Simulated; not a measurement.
# A sum rule for MoS₂

MoS₂ (space group R3m, No. 160), with a = 3.160 Å and c = 18.450 Å. The response was computed with LDA, for independent particles, on a mesh of 10 × 10 × 10 k-points, with Gaussian lines of 0.25 eV full width. The field points along the optic axis.

All transitions between bands add to the electrons' share of the dielectric constant, ε∞, each weighted by the inverse of its energy.

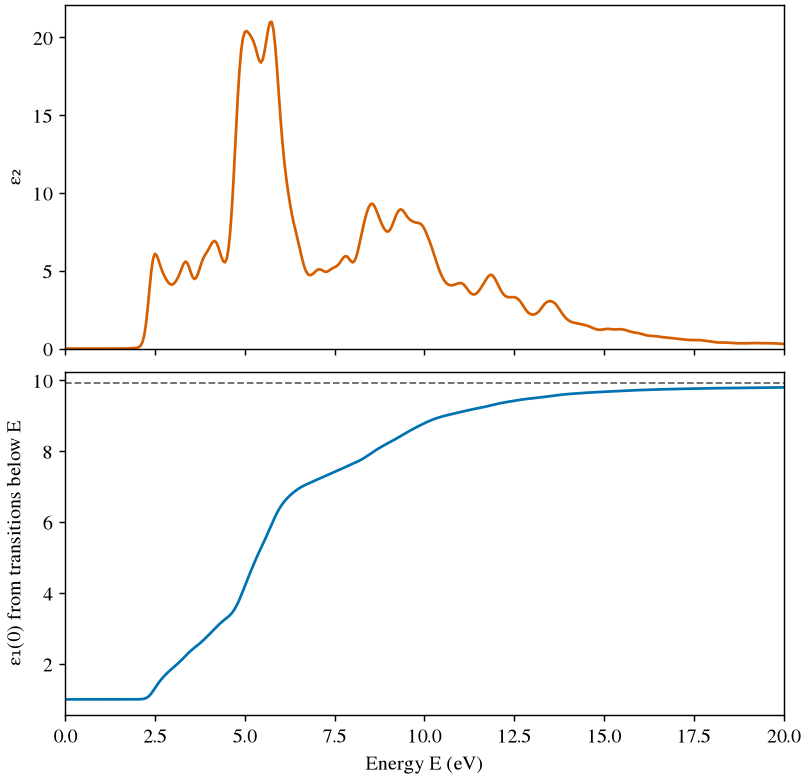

The lower curve adds up the transitions by ε₁(0) = 1 + (2/π) ∫ ε₂(E)/E dE, from zero to the energy on the axis. The dashed line marks where the run's own curve of ε₁ starts, 9.93. Half of what exceeds 1 is reached at 5.5 eV; transitions above 8 eV add 2.29. The integral ends at 9.80, so a small part comes from transitions beyond the plot. Weighted with E instead of 1/E, the same integral counts electrons: up to 20 eV it comes to 16.3 electrons for each MoS₂.

Local fields, left out here, as a rule lower ε∞. Since LDA tends to underestimate gaps, a measured ε∞ is probably lower.

Measured cost: 39 s on 4 threads of Intel Xeon Platinum 8488C (Sapphire Rapids), shared host (SCF and optical response, LDA, MoS2, 3 atoms, k-mesh 8×8×8, cutoff 420 eV, dense mesh 10×10×10).
